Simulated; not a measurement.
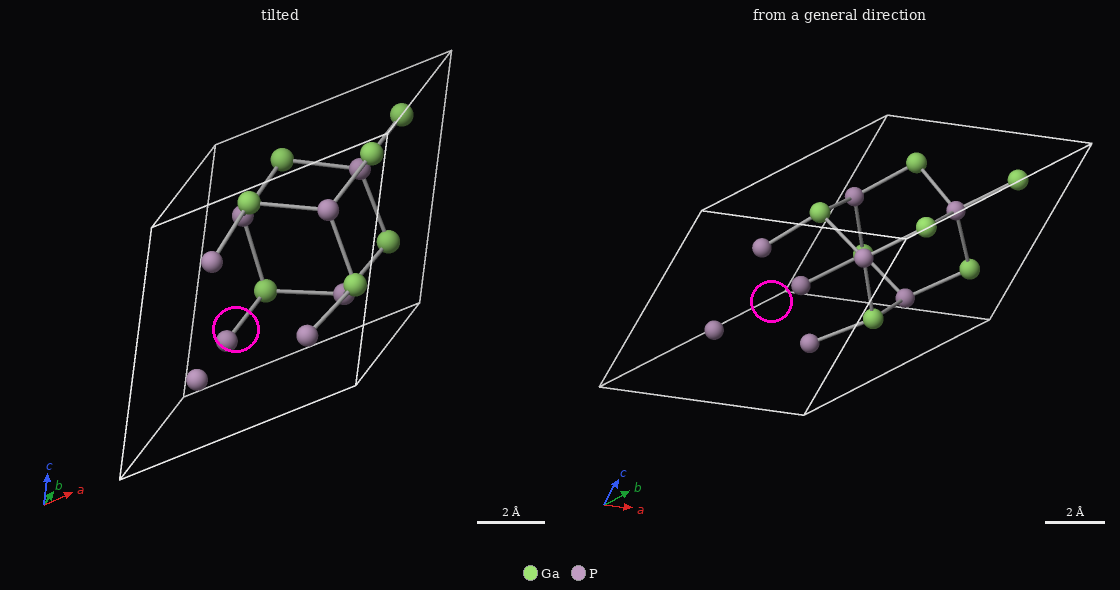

Drawn in the ball-and-stick manner and seen slightly off an axis and from a general direction. The edges of the supercell are marked. The host is GaP, in a cell of 16 sites, and the cell carries a charge of -2. A ring marks the defect's site.

**Describe the defect.**

A gallium vacancy. Around the empty site lie four P at about 2.2 Å.

The calculation used DFT PBE, scalar-relativistic, plane waves, PAW, with wavefunction cutoff 420 eV, the zone sampled with 3×3×3 points, Gaussian smearing of 0.01 eV, collinear spins.

**Is there a net spin in the supercell?**

Yes, 0.8 μB in the cell.

The atoms were relaxed in the host's cell with the program, DFT PBE, scalar-relativistic, plane waves, PAW.

Timing: the PBE relaxation behind this (15 atoms in its input) took 69 s on 4 threads of AMD EPYC (Zen 3), with a peak memory of 0.97 GiB. The machine was shared, and the program was a development build.
